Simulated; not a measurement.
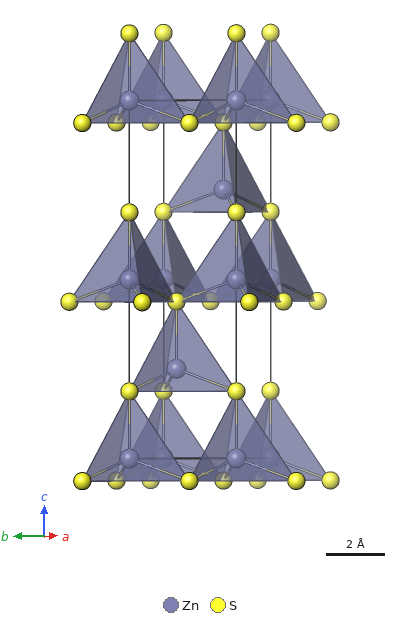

**Figure 1.** The input geometry (polyhedral view of the cell of the calculation, seen at an oblique angle; polyhedra are completed across the faces of the cell).

Dielectric-response calculation of ZnS

The run: dielectric-response calculation of ZnS (P6₃mc, 8 atoms in the cell). Method and program: DFT, PBE, plane-wave PAW, default files, scalar-relativistic, no spin polarisation.

It belongs to a series of runs on one base structure; here: electronic dielectric tensor.

## The input
```yaml
crystal:
  lattice:
    - [3.8227, 0.0, 0.0]
    - [-1.91135, 3.310555311, 0.0]
    - [0.0, 0.0, 12.52]
  atoms:
    - { symbol: Zn, position: [0.0, 0.0, 3.6743e-05] }
    - { symbol: Zn, position: [0.0, 0.0, 0.500036743] }
    - { symbol: Zn, position: [0.3333333333, 0.6666666667, 0.2500350258] }
    - { symbol: Zn, position: [0.6666666667, 0.3333333333, 0.7500350258] }
    - { symbol: S, position: [0.0, 0.0, 0.1873400115] }
    - { symbol: S, position: [0.0, 0.0, 0.6873400115] }
    - { symbol: S, position: [0.3333333333, 0.6666666667, 0.4375882198] }
    - { symbol: S, position: [0.6666666667, 0.3333333333, 0.9375882198] }
kpoints:
  mp_grid: { grid: [6, 6, 2] }
scf:
  occupations: { method: fixed }
hamiltonian:
  xc: pbe
  pseudopotentials: { kind: paw }
output:
  forces: true
dielectric:
  field_mesh: kpoints
```

Command:
```bash
dft run input.yaml --threads 1 --pin off --max-ram 3072MiB --backend cpu --events-out ev --progress --plain --runs-dir out
```

## Log
```
Engine: dft, x86_64-unknown-linux-gnu
Pseudopotentials: kind: paw
Pseudopotential: Zn, paw, valence charge 12, recommended cutoff 420 eV (normal), Zn.paw
Pseudopotential: S, paw, valence charge 6, recommended cutoff 420 eV (normal), S.paw
Functional definition: PBE
  parameter kappa = 0.804
  parameter beta = 0.06672455060314922
  exchange = pbe_x(kappa = kappa, mu = beta*pi^2/3)
  correlation = pbe_c(beta = beta)
Crystal: 8 atoms, lattice volume = 158.444 Å³
Basis set: ecut = 420 eV, 3077 PW (Γ), exchange–correlation on 54×54×180 points (8 copies of the dense FFT grid, shifted against one another)
Bands: 44, of which v1, the nominal top of the filled ones, is band 36 counted from 1 (35 counted from 0)
Symmetry: 12 space group operations
k-points: 26 of 72 (irreducible under 2 space group operations, time reversal used)
Non-local potential: Zn, projectors of the file, l = 0: 2, l = 1: 2, l = 2: 3, l = 3: 1
Non-local potential: S, projectors of the file, l = 0: 2, l = 1: 2, l = 2: 2
PAW form: soft (Blöchl's): semilocal exchange-correlation on the pseudo side does not see the compensation charge
PAW one-centre angular grid: Zn, 590 points (default); XC on 64 Gauss nodes
PAW one-centre angular grid: S, 110 points (default); XC on 64 Gauss nodes
Initial density: superposition of atomic densities (neutral atoms: chi_scale 0, normalization atom), corrected by the library's trained network
Initial wavefunctions: pseudopotential atomic-orbital guess
Functional: x = pbe(κ = 0.804, μ = 0.2195149727645171), c = pbe(β = 0.06672455060314922)
SCF iter   1: F=—  HF=-16890.907441 eV  |F-HF|=—  |Δ(HF+E_count)|=         —  Δρ=5.69e-4  dr2=7.57e-4  ethr=1.77e-3  ⟨swp⟩=4.8  Hψ=3999  notcnv=0  defer=142
preconditioner: auto → Resta (q_TF=auto, 2.392 Å⁻¹)  ε∞=6.6  [insulator: Δε(μ)=2.121 eV  Ē_g=10.620 eV  n_scr=38 (ndim 8)  ℏωp=25.0 eV  f_vac=0.034  ε∞_Penn≈6.6]
SCF iter   2: F=—  HF=-16890.908387 eV  |F-HF|=—  |Δ(HF+E_count)|=   9.47e-4  Δρ=4.40e-4  dr2=2.85e-4  ethr=1.05e-6  ⟨swp⟩=3.2  Hψ=2712  notcnv=0  defer=155
SCF iter   3: F=—  HF=-16890.908542 eV  |F-HF|=—  |Δ(HF+E_count)|=   1.55e-4  Δρ=2.72e-4  dr2=7.41e-5  ethr=3.96e-7  ⟨swp⟩=2.0  Hψ=1968  notcnv=0  defer=155
SCF iter   4: F=—  HF=-16890.908504 eV  |F-HF|=—  |Δ(HF+E_count)|=   3.83e-5  Δρ=6.78e-5  dr2=8.14e-6  ethr=1.03e-7  ⟨swp⟩=2.0  Hψ=1903  notcnv=0  defer=114
SCF iter   5: F=—  HF=-16890.908503 eV  |F-HF|=—  |Δ(HF+E_count)|=   3.77e-7  Δρ=2.71e-5  dr2=2.35e-6  ethr=1.13e-8  ⟨swp⟩=2.0  Hψ=1381  notcnv=0  defer=87
SCF iter   6: F=—  HF=-16890.908504 eV  |F-HF|=—  |Δ(HF+E_count)|=   5.08e-7  Δρ=9.78e-6  dr2=2.81e-7  ethr=3.27e-9  ⟨swp⟩=2.5  Hψ=1742  notcnv=0  defer=78
SCF iter   7: F=—  HF=-16890.908504 eV  |F-HF|=—  |Δ(HF+E_count)|=   8.75e-8  Δρ=2.66e-6  dr2=1.24e-8  ethr=3.90e-10  ⟨swp⟩=2.2  Hψ=1960  notcnv=0  defer=78
SCF iter   8: F=—  HF=-16890.908504 eV  |F-HF|=—  |Δ(HF+E_count)|=   9.70e-9  Δρ=2.08e-6  dr2=4.50e-9  ethr=1.73e-11  ⟨swp⟩=2.0  Hψ=1979  notcnv=0  defer=78
SCF iter   9: F=—  HF=-16890.908504 eV  |F-HF|=—  |Δ(HF+E_count)|=   2.07e-9  Δρ=6.03e-7  dr2=4.41e-10  ethr=6.25e-12  ⟨swp⟩=2.0  Hψ=1903  notcnv=0  defer=78
SCF iter  10: F=-16890.908504 eV  HF=-16890.908504 eV  |F-HF|=2.55e-11  |Δ(HF+E_count)|=  2.33e-10  Δρ=1.17e-7  dr2=2.65e-11  ethr=1.00e-12  ⟨swp⟩=11.4  Hψ=5958  notcnv=0
SCF 1 converged in 10 iterations: F = -16890.908504 eV  dr2 = 2.65e-11
  greatest PAW one-centre occupation: 0.983 electrons in one spin orbital (limit 2), on the Zn atom at site 0 (counted from 0), in its partial waves of l = 2
```

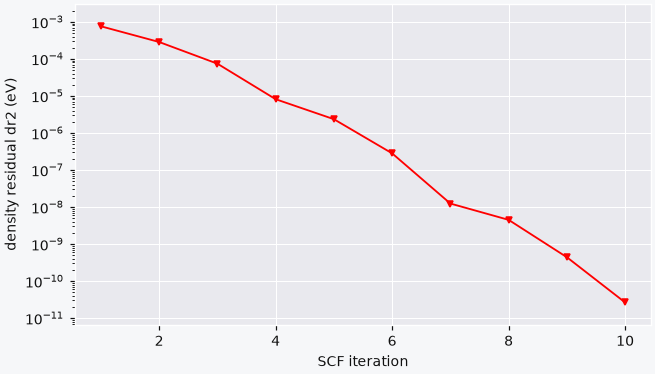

**Figure 2.** Convergence of the self-consistent field: density residual dr2 against the SCF iteration. The residual falls at every step.

```
DFPT response loops at Γ: preconditioner auto → Resta (q_TF=auto, 2.392 Å⁻¹)  ε∞=5.3 (no band partly filled); β = 1.00, the filter's whole step (`scf.mixing.beta` (0.50) is not read by the response loops at its default; to damp them type it under 1.00, their step now; it binds the ground state too); Broyden in place of MSR1
WARN: field response: the 6×6×2 k-mesh looks too coarse for the field response at k = (0.0000, 0.0000, 0.0000), direct gap 2.126 eV: take ε∞, Z* and everything formed from them as unconverged in the mesh. The response there varies over an interband length of 2.41 Å as this mesh's differences read it, which a coarse mesh reads short; the mesh's real-space period, 25.0 Å, is under 14 times that, 33.7 Å: field_mesh: auto, beside no phonons.dynamical_quadrupoles, solves it inside a basis that this mesh spans and, under method: fd, where it gets none, on a denser mesh; else type a denser kpoints.mp_grid, and compare
SCF converged after 10 iterations
Free energy (F): -16890.908504 eV
Harris-Foulkes:  -16890.908504 eV  (|F-HF|=2.55e-11)
Internal energy: -16890.908504 eV  (E = F + TS)
E sigma→0 (E₀):  -16890.908504 eV
Fermi energy:    5.745785 eV
--- Per-component energies (eV) ---
  E_band       = 17.734126
  E_kinetic    = 953.169022
  E_local      = -8180.230984  (includes V_loc(G=0)·N_el)
  E_nonlocal   = 2571.148454
  E_hartree    = 3420.734014
  E_xc         = -937.498847
  E_vxc        = -558.075913  (∫ρ·V_xc dr)
  E_paw        = -9714.333211  (= ΣΔE_a)
  E_vpaw       = -1609.743067  (= ΣTr[D̂ρ^β])
  E_aug_tail   = -0.001449  (compensation charges beyond the density's cutoff)
  E_ewald      = -5003.895503
  E_smearing   = -0.000000  (= −TS)
  E_closure    = 0.000000  (closes the sum)
  Σ components = -16890.908504   (vs F -16890.908504, Δ=0.00e0)
--- Forces (eV/Å), atoms counted from 1 ---
  atom   1  Zn    -0.00000000     0.00000000     0.01505307
  atom   2  Zn     0.00000000     0.00000000     0.01505307
  atom   3  Zn     0.00000000     0.00000000     0.00692934
  atom   4  Zn    -0.00000000     0.00000000     0.00692934
  atom   5  S      0.00000000    -0.00000000    -0.01950098
  atom   6  S      0.00000000     0.00000000    -0.01950098
  atom   7  S      0.00000000     0.00000000    -0.00248160
  atom   8  S      0.00000000     0.00000000    -0.00248160
  max |Σ_I F_I| component: 3.46e-7 eV/Å
--- Band table (eV; the first three rows and the last of 26) ---
  k-point 0: bands = ["-7.3826", "-6.9668", "-6.9581", "-6.4614", "-0.5771", "-0.5724", "-0.5724", "-0.5465", "-0.5331", "-0.5331", "-0.5305", "-0.5112", "-0.5112", "-0.4747", "-0.4747", "-0.1039", "-0.1039", "-0.0963", "-0.0963", "-0.0675", "-0.0675", "-0.0513", "-0.0513", "0.1110", "0.4691", "2.9001", "2.9189", "4.8762", "4.8762", "5.2768", "5.2768", "5.2907", "5.2907", "5.7049", "5.7458", "5.7458", "7.8722", "8.9337", "9.1253", "9.3653", "12.0714", "12.0714", "12.1855", "12.3802"]
  k-point 1: bands = ["-7.2661", "-7.2661", "-6.6188", "-6.6188", "-0.5792", "-0.5792", "-0.5580", "-0.5580", "-0.5580", "-0.5580", "-0.4877", "-0.4877", "-0.4877", "-0.4877", "-0.3238", "-0.3238", "-0.1001", "-0.1001", "-0.1001", "-0.1001", "-0.0594", "-0.0594", "-0.0594", "-0.0594", "1.4004", "1.4004", "4.6030", "4.6030", "4.9913", "4.9913", "4.9913", "4.9913", "5.6031", "5.6031", "5.6031", "5.6031", "8.7247", "8.7247", "9.0566", "9.0566", "12.0045", "12.0045", "12.2339", "12.2339"]
  k-point 2: bands = ["-7.2018", "-6.8188", "-6.8099", "-6.3638", "-0.5888", "-0.5704", "-0.5430", "-0.5385", "-0.5378", "-0.4900", "-0.4823", "-0.4734", "-0.4680", "-0.4426", "-0.4222", "-0.1291", "-0.1226", "-0.1132", "-0.0892", "-0.0846", "-0.0688", "-0.0636", "-0.0418", "0.1606", "0.7283", "2.7692", "2.7973", "3.7284", "4.2420", "4.3700", "4.4807", "4.5638", "4.9637", "4.9691", "5.4719", "5.5251", "8.9993", "9.8869", "9.9927", "10.3119", "11.3389", "11.3506", "11.8494", "12.4905"]
  k-point 25: bands = ["-6.4318", "-6.4318", "-6.1928", "-6.1928", "-0.5186", "-0.5186", "-0.4566", "-0.4566", "-0.4041", "-0.4041", "-0.3154", "-0.3154", "-0.2740", "-0.2740", "-0.1992", "-0.1992", "-0.0936", "-0.0936", "-0.0534", "-0.0534", "0.0031", "0.0031", "0.2165", "0.2165", "1.0373", "1.0373", "1.5608", "1.5608", "3.0751", "3.0751", "3.3604", "3.3604", "3.8735", "3.8735", "4.5689", "4.5689", "10.1477", "10.1477", "10.4932", "10.4932", "11.0361", "11.0361", "12.1419", "12.1419"]
--- Dielectric response (ions clamped): 2 representative field directions + reference, on 26 of 72 k-points (Σ response iterations 21) ---
  k mesh reduced under 2 symmetry operations, with k and −k counted as one. Each operation leaves every solved perturbation unchanged. A smaller set is not considered because the run solves the response to a homogeneous field
  ε∞ (high-frequency dielectric tensor):
        5.774460     0.000000     0.000000
        0.000000     5.774460     0.000000
       -0.000000     0.000000     5.907071
  Born effective charges Z* (e; rows j = field, columns β = displacement):
    site 0:
         1.96293   -0.00000   -0.00000
        -0.00000    1.96293    0.00000
        -0.00000   -0.00000    2.03964
    site 1:
         1.96293   -0.00000    0.00000
        -0.00000    1.96293   -0.00000
         0.00000   -0.00000    2.03964
    site 2:
         1.97844    0.00000    0.00000
         0.00000    1.97844    0.00000
        -0.00000   -0.00000    2.00652
    site 3:
         1.97844    0.00000    0.00000
         0.00000    1.97844    0.00000
         0.00000    0.00000    2.00652
    site 4:
        -1.96883    0.00000    0.00000
         0.00000   -1.96883    0.00000
        -0.00000   -0.00000   -2.01738
    site 5:
        -1.96883    0.00000    0.00000
         0.00000   -1.96883    0.00000
         0.00000    0.00000   -2.01738
    site 6:
        -1.97253   -0.00000   -0.00000
        -0.00000   -1.97253   -0.00000
         0.00000    0.00000   -2.02879
    site 7:
        -1.97253   -0.00000   -0.00000
        -0.00000   -1.97253    0.00000
        -0.00000   -0.00000   -2.02879
  Z* charge neutrality: 3.218e-5 e pre-enforcement
  k-mesh period / interband length: 25.0 Å / 2.41 Å = 10.41 at k = (0.0000, 0.0000, 0.0000), direct gap 2.126 eV — UNDER 14: by this measure the k-mesh is too coarse for the response
```

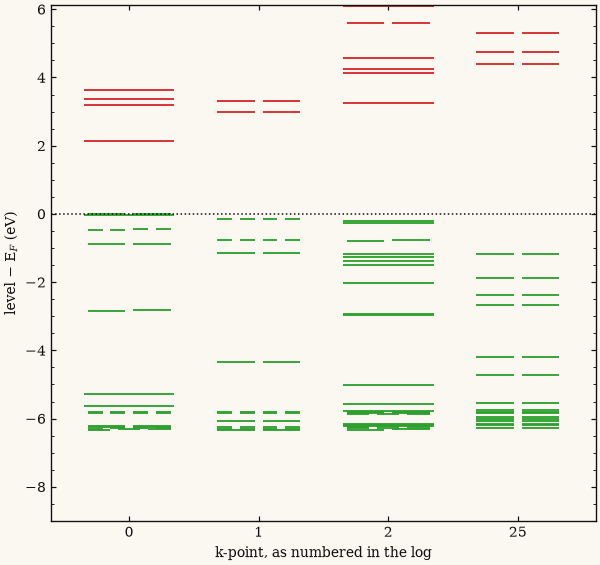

**Figure 3.** Kohn–Sham levels near the Fermi level (dotted) at the few k-points that the log prints; levels within 0.02 eV of each other stand side by side. Among these points the highest filled and lowest empty levels are 2.13 eV apart, which is the gap on the mesh.

## Summary

- outcome: converged
- space group (tolerance 0.01 Å): P6₃mc (186)
- electrons treated: 72
- free energy: −16890.9085 eV
- Fermi energy: 5.746 eV
- gap on the k-point mesh: 2.13 eV
- largest force (length of the vector): 0.020 eV/Å
- ε∞ (xx, yy, zz): 5.77, 5.77, 5.91
- Born charges (mean of the diagonal): S7, S8 (−1.99 e); all 4 Zn atoms (1.99 e); S5, S6 (−1.99 e)
- hardware: 1 thread of an x86-64 CPU, shared host
- wall time: 1.9 min
- peak memory: 1.1 GiB

## Notes

Warnings of the run: the k-point mesh is coarse for the field response.
